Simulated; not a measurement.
Ga6N7H24 (charge +2): geometry relaxation (part 1 of 2)

System: Ga6N7H24 (Ga6N7 zinc blende off disc), charge +2, multiplicity 2.
Method: UKS PBE-D4/def2-SVP.

The geometry: PBE-D4/def2-SVP start. Figures and captions count atoms from 1; the log counts them from 0 in places.

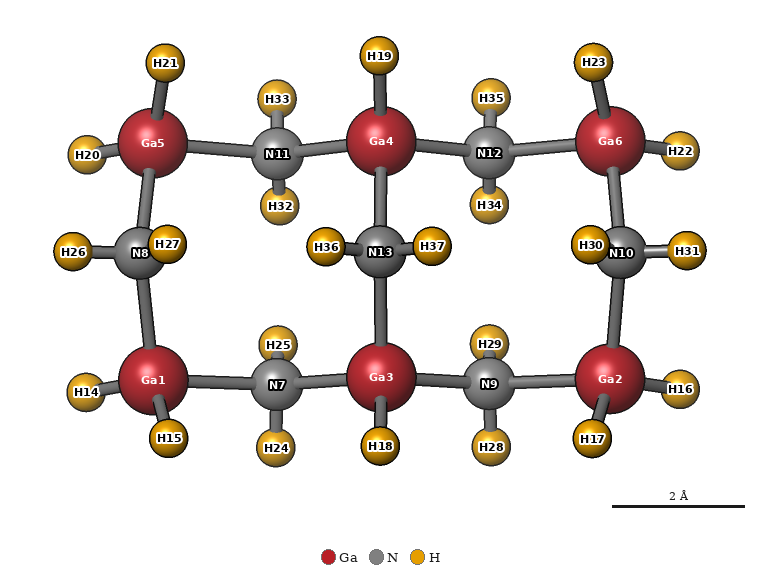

*The structure as given in the input (ball-and-stick view, seen at a tilt; atoms are numbered from 1 in the order of the input). Sticks mark near contacts.*

Bond lengths as drawn: Ga–H 1.56 to 1.58 Å, Ga–N 1.98 to 2.09 Å and H–N 1.03 to 1.04 Å.

### Key numbers

- outcome: converged
- total energy: −324972.9219 eV
- mean-field energy: −324971.4250 eV
- dispersion energy: −1.4969 eV
- ⟨S²⟩: 0.752
- HOMO (either spin): −12.84 eV
- LUMO (either spin): −12.86 eV
- largest force (length of the vector) at the end: 0.032 eV/Å
- hardware: 2 CPU threads and a GPU, shared host
- wall time: 38 s (CPU time 60 s)
- peak memory: 0.93 GiB

### The input
```yaml
crystal:
  periodic: [false, false, false]
  atoms:
    - {symbol: Ga, position_ang: [-3.734277, 1.164670, 0.057298]}
    - {symbol: Ga, position_ang: [1.165075, -3.735387, 0.033798]}
    - {symbol: Ga, position_ang: [-1.278128, -1.278536, 0.239581]}
    - {symbol: Ga, position_ang: [1.272233, 1.273161, 0.253657]}
    - {symbol: Ga, position_ang: [-1.173524, 3.738650, 0.011701]}
    - {symbol: Ga, position_ang: [3.737916, -1.172345, 0.040194]}
    - {symbol: N, position_ang: [-2.388616, -0.106627, -0.906197]}
    - {symbol: N, position_ang: [-2.573218, 2.586452, 0.932969]}
    - {symbol: N, position_ang: [-0.108049, -2.381312, -0.915641]}
    - {symbol: N, position_ang: [2.577255, -2.582061, 0.935050]}
    - {symbol: N, position_ang: [0.115617, 2.381224, -0.910283]}
    - {symbol: N, position_ang: [2.389303, 0.113698, -0.898623]}
    - {symbol: N, position_ang: [-0.005428, -0.005034, 1.142832]}
    - {symbol: H, position_ang: [-4.497274, 1.882099, -1.114013]}
    - {symbol: H, position_ang: [-4.289553, 0.245945, 1.210137]}
    - {symbol: H, position_ang: [1.891920, -4.476905, -1.145605]}
    - {symbol: H, position_ang: [0.242942, -4.312518, 1.173068]}
    - {symbol: H, position_ang: [-2.112299, -2.119649, 1.254155]}
    - {symbol: H, position_ang: [2.098673, 2.107768, 1.280174]}
    - {symbol: H, position_ang: [-1.907367, 4.447862, -1.183393]}
    - {symbol: H, position_ang: [-0.258645, 4.348976, 1.139308]}
    - {symbol: H, position_ang: [4.471194, -1.896898, -1.145861]}
    - {symbol: H, position_ang: [4.324221, -0.259758, 1.182338]}
    - {symbol: H, position_ang: [-3.042774, -0.723996, -1.416178]}
    - {symbol: H, position_ang: [-1.889609, 0.387300, -1.659295]}
    - {symbol: H, position_ang: [-3.287360, 3.300959, 1.163784]}
    - {symbol: H, position_ang: [-2.254668, 2.287171, 1.867510]}
    - {symbol: H, position_ang: [-0.726740, -3.031873, -1.428634]}
    - {symbol: H, position_ang: [0.383519, -1.876759, -1.666592]}
    - {symbol: H, position_ang: [2.267848, -2.273658, 1.869700]}
    - {symbol: H, position_ang: [3.289816, -3.298165, 1.165819]}
    - {symbol: H, position_ang: [-0.363230, 1.877018, -1.669747]}
    - {symbol: H, position_ang: [0.742820, 3.031751, -1.413016]}
    - {symbol: H, position_ang: [1.891521, -0.368403, -1.660265]}
    - {symbol: H, position_ang: [3.043746, 0.739156, -1.398432]}
    - {symbol: H, position_ang: [-0.577079, 0.561789, 1.789314]}
    - {symbol: H, position_ang: [0.562218, -0.575775, 1.789396]}
basis:
  gaussian: {orbitals: def2-SVP, fitting: {mean_field: def2-universal-jkfit}}
total_charge: 2
magnetization: {spin_polarized: true, initial_magnetization: 1}
hamiltonian: {xc: pbe, dispersion: d4}
scf: {lower_state_search: "off"}
output: {orbitals: {seedname: orbitals}}
relax: {f_tol: 0.03, max_steps: 70}
```

Launch command:
```bash
dft run in.yaml --threads 2 --pin off --events-out ev --progress --plain --max-ram 20480MiB --backend cuda --devices 0, --max-vram 18GiB
```

### Output
```
Functional definition: PBE
  name "PBE"
  cite "Perdew, Burke & Ernzerhof, Phys. Rev. Lett. 77, 3865 (1996) doi:10.1103/PhysRevLett.77.3865"
  parent pbe
  parameter kappa = 0.804
  parameter beta = 0.06672455060314922
  exchange = pbe_x(kappa = kappa, mu = beta*pi^2/3)
  correlation = pbe_c(beta = beta)
these checks for a lower state are left out or cut short: stability, starts, cluster_reference, orbital_swaps, neighbouring_geometries, increment
2567 factors; integrals over basis functions are off by at most 3.5e-1 eV
mean field evaluation 1: about -324897.0490 eV, gradient 1.4e2 eV
mean field evaluation 2: about -324623.7510 eV, gradient 2.6e2 eV
mean field evaluation 4: about -324965.2684 eV, gradient 3.1e1 eV
mean field evaluation 8: about -324968.5489 eV, gradient 1.1e1 eV
mean field evaluation 16: about -324971.2231 eV, gradient 3.7e-1 eV
mean field -324971.22926211 eV, -11942.4724019719 hartree, gradient 1.8e-6 eV, S^2 0.752334; 0 other end points of the search recorded, 0 dependent functions left out
the calculation of the forces begins
reference -324971.22934836 eV, -11942.4724051417 hartree; 129, 128 occupied and 281, 282 virtual orbitals, 2567 factors
relax step   1: F+E_penalty+E_count = -324972.73764642 eV  Δ(F+E_penalty+E_count) = +0.000e0 eV  max|allowed force component| = 5.558e-1 eV/Å  Δτ_max = 0.0000 Å  (63 SCF iters, accepted)
these checks for a lower state are left out or cut short: stability, starts, cluster_reference, orbital_swaps, neighbouring_geometries, increment
2567 factors; integrals over basis functions are off by at most 3.6e-1 eV
mean field evaluation 32: about -324971.3569 eV, gradient 2.4e-6 eV
mean field -324971.35685865 eV, -11942.4770910581 hartree, gradient 2.4e-6 eV, S^2 0.752564; 0 other end points of the search recorded, 0 dependent functions left out
[... from here on the field's lines of each further geometry are left out, up to the last ...]
relax step   2: F+E_penalty+E_count = -324972.85724655 eV  Δ(F+E_penalty+E_count) = -1.196e-1 eV  max|allowed force component| = 2.027e-1 eV/Å  Δτ_max = 0.0855 Å  (28 SCF iters, accepted)
relax step   3: F+E_penalty+E_count = -324972.87617516 eV  Δ(F+E_penalty+E_count) = -1.893e-2 eV  max|allowed force component| = 7.113e-2 eV/Å  Δτ_max = 0.0664 Å  (23 SCF iters, accepted)
relax step   4: F+E_penalty+E_count = -324972.88355704 eV  Δ(F+E_penalty+E_count) = -7.382e-3 eV  max|allowed force component| = 7.426e-2 eV/Å  Δτ_max = 0.0586 Å  (23 SCF iters, accepted)
relax step   5: F+E_penalty+E_count = -324972.81331889 eV  Δ(F+E_penalty+E_count) = +7.024e-2 eV  max|allowed force component| = 1.127e0 eV/Å  Δτ_max = 0.1016 Å  (24 SCF iters, rejected (line search))
relax step   6: F+E_penalty+E_count = -324972.88975766 eV  Δ(F+E_penalty+E_count) = -6.201e-3 eV  max|allowed force component| = 2.934e-2 eV/Å  Δτ_max = 0.0508 Å  (23 SCF iters, accepted)
relax step   7: F+E_penalty+E_count = -324972.89978556 eV  Δ(F+E_penalty+E_count) = -1.003e-2 eV  max|allowed force component| = 3.342e-2 eV/Å  Δτ_max = 0.0959 Å  (23 SCF iters, accepted)
relax step   8: F+E_penalty+E_count = -324972.90878445 eV  Δ(F+E_penalty+E_count) = -8.999e-3 eV  max|allowed force component| = 6.515e-2 eV/Å  Δτ_max = 0.1463 Å  (23 SCF iters, accepted)
relax step   9: F+E_penalty+E_count = -324972.90994139 eV  Δ(F+E_penalty+E_count) = -1.157e-3 eV  max|allowed force component| = 1.343e-1 eV/Å  Δτ_max = 0.1708 Å  (22 SCF iters, accepted)
relax step  10: F+E_penalty+E_count = -324972.91717870 eV  Δ(F+E_penalty+E_count) = -7.237e-3 eV  max|allowed force component| = 4.627e-2 eV/Å  Δτ_max = 0.0440 Å  (23 SCF iters, accepted)
relax step  11: F+E_penalty+E_count = -324972.91912897 eV  Δ(F+E_penalty+E_count) = -1.950e-3 eV  max|allowed force component| = 2.617e-2 eV/Å  Δτ_max = 0.0287 Å  (23 SCF iters, accepted)
the calculation of the forces begins
reference -324971.42245520 eV, -11942.4795016871 hartree; 129, 128 occupied and 281, 282 virtual orbitals, 2567 factors
relax step  12: F+E_penalty+E_count = -324972.92087386 eV  Δ(F+E_penalty+E_count) = -1.745e-3 eV  max|allowed force component| = 1.275e-2 eV/Å  Δτ_max = 0.0553 Å  (23 SCF iters, accepted)
these checks for a lower state are left out or cut short: stability, starts, cluster_reference, orbital_swaps, neighbouring_geometries, increment
2567 factors; integrals over basis functions are off by at most 3.6e-1 eV
mean field -324971.42491648 eV, -11942.4795921373 hartree, gradient 2.1e-6 eV, S^2 0.752495; 0 other end points of the search recorded, 0 dependent functions left out
the calculation of the forces begins
reference -324971.42500250 eV, -11942.4795952985 hartree; 129, 128 occupied and 281, 282 virtual orbitals, 2567 factors
relax step  13: F+E_penalty+E_count = -324972.92181158 eV  Δ(F+E_penalty+E_count) = -9.377e-4 eV  max|allowed force component| = 2.541e-2 eV/Å  Δτ_max = 0.0926 Å  (23 SCF iters, accepted)
```

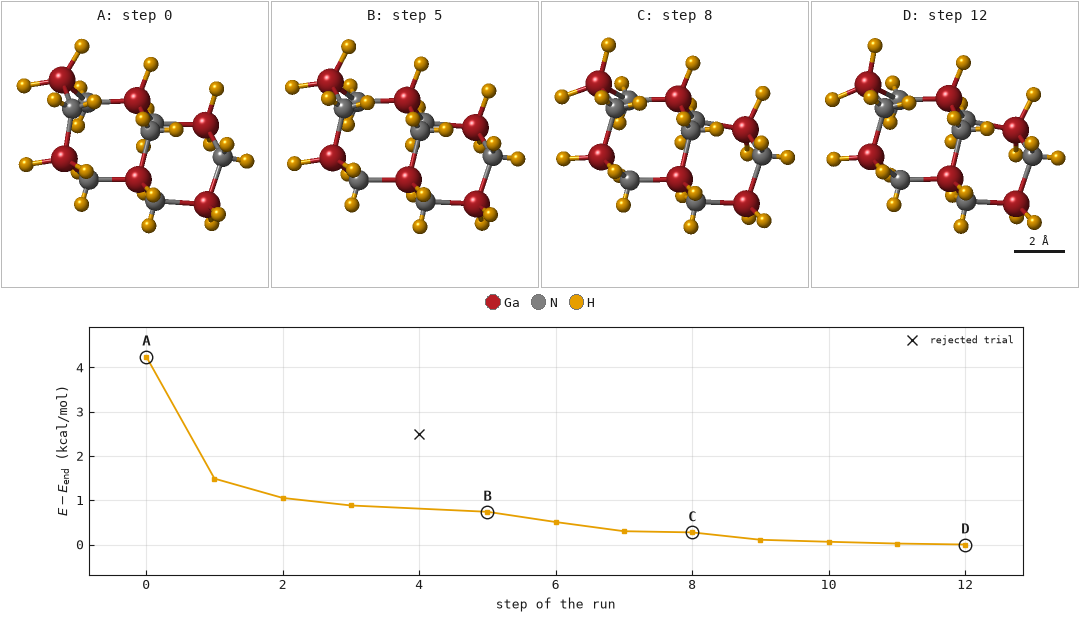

*Frames of the relaxation (ball-and-stick view, seen at a tilt) above the curves, on which the letters mark them (the first geometry is step 0 here and step 1 in the log).*

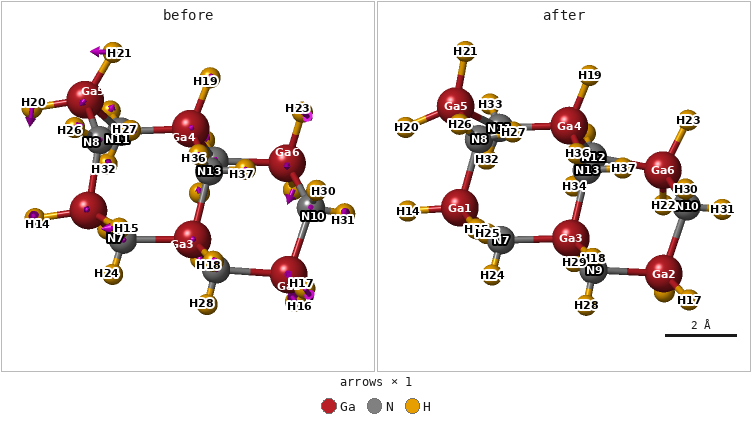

*Before (left) and after (right) the relaxation, at one scale (ball-and-stick view, seen at a tilt). The pink arrows give the displacements, at true length.*

After 12 geometry steps the energy has fallen by 4.25 kcal/mol. Largest force component: 0.56 eV/Å at the start, 0.025 eV/Å at the end. The line search rejected the trial step at point 4 (counted from 0) and went back. The largest move after the best rigid fit is that of H21, 0.68 Å. Largest moves by element: H 0.68 Å, Ga 0.25 Å, N 0.14 Å. Distances before and after: Ga1–H15 1.575 → 1.594 Å, Ga1–N7 2.087 → 2.071 Å, Ga5–H20 1.572 → 1.585 Å, Ga3–N7 1.980 → 1.992 Å. Among the angles that change: Ga1–N8–Ga5 126.4° → 112.2°, Ga4–N12–Ga6 117.6° → 124.1°, H14–Ga1–H15 129.8° → 123.5°. (Atoms are counted from 1 in the order of the input.)

```
Total energy: -324972.92189760 eV, -11942.5346051788 hartree
Atom 0 at    -3.703497     1.307809    -0.057153 Å, force    -0.011533    -0.010328     0.002769 eV/Å
Atom 1 at     1.310739    -3.694415    -0.126220 Å, force    -0.010282    -0.019746    -0.000057 eV/Å
Atom 2 at    -1.296344    -1.296102     0.361539 Å, force     0.001171     0.001660     0.003750 eV/Å
Atom 3 at     1.297824     1.298339     0.387336 Å, force    -0.002585    -0.003063     0.003641 eV/Å
Atom 4 at    -1.334889     3.684737    -0.164337 Å, force     0.008002     0.025411    -0.004010 eV/Å
Atom 5 at     3.696059    -1.330894    -0.090838 Å, force     0.017996     0.008978     0.000397 eV/Å
Atom 6 at    -2.435248    -0.149123    -0.803234 Å, force    -0.005795    -0.002829    -0.004582 eV/Å
Atom 7 at    -2.519118     2.547276     1.016195 Å, force     0.008815    -0.004384     0.022004 eV/Å
Atom 8 at    -0.159082    -2.416086    -0.830978 Å, force    -0.002612    -0.005178    -0.005452 eV/Å
Atom 9 at     2.519740    -2.545550     1.018255 Å, force    -0.008724     0.004748     0.022648 eV/Å
Atom 10 at     0.180469     2.429153    -0.814783 Å, force     0.002051     0.008335    -0.008326 eV/Å
Atom 11 at     2.448270     0.169885    -0.785372 Å, force     0.008042     0.002654    -0.005798 eV/Å
Atom 12 at    -0.003642    -0.002852     1.219667 Å, force     0.000562     0.000299    -0.006459 eV/Å
Atom 13 at    -4.224868     2.109148    -1.318606 Å, force    -0.002981     0.000977    -0.001914 eV/Å
Atom 14 at    -4.666375     0.553275     0.965480 Å, force     0.008231     0.003233    -0.005451 eV/Å
Atom 15 at     2.137546    -4.138458    -1.401933 Å, force    -0.003169     0.001625     0.004191 eV/Å
Atom 16 at     0.559765    -4.717306     0.839706 Å, force     0.008244     0.014676    -0.013590 eV/Å
Atom 17 at    -2.093955    -2.111680     1.422726 Å, force    -0.001608    -0.001973    -0.000561 eV/Å
Atom 18 at     2.083254     2.102399     1.466291 Å, force     0.001851     0.002124    -0.000205 eV/Å
Atom 19 at    -2.168989     4.042523    -1.464045 Å, force     0.008336    -0.004247     0.010711 eV/Å
Atom 20 at    -0.625981     4.771994     0.761589 Å, force    -0.011523    -0.021639    -0.020254 eV/Å
Atom 21 at     4.136421    -2.141419    -1.378613 Å, force    -0.000242     0.002677     0.001852 eV/Å
Atom 22 at     4.722720    -0.615289     0.896232 Å, force    -0.012721    -0.005571    -0.011000 eV/Å
Atom 23 at    -3.124837    -0.792411    -1.232904 Å, force     0.003333     0.002430     0.001582 eV/Å
```

Hardware used: one NVIDIA H100 GPU, with 2 threads of AMD EPYC 7R13. The machine and GPU were shared with other jobs. The program was a development build.
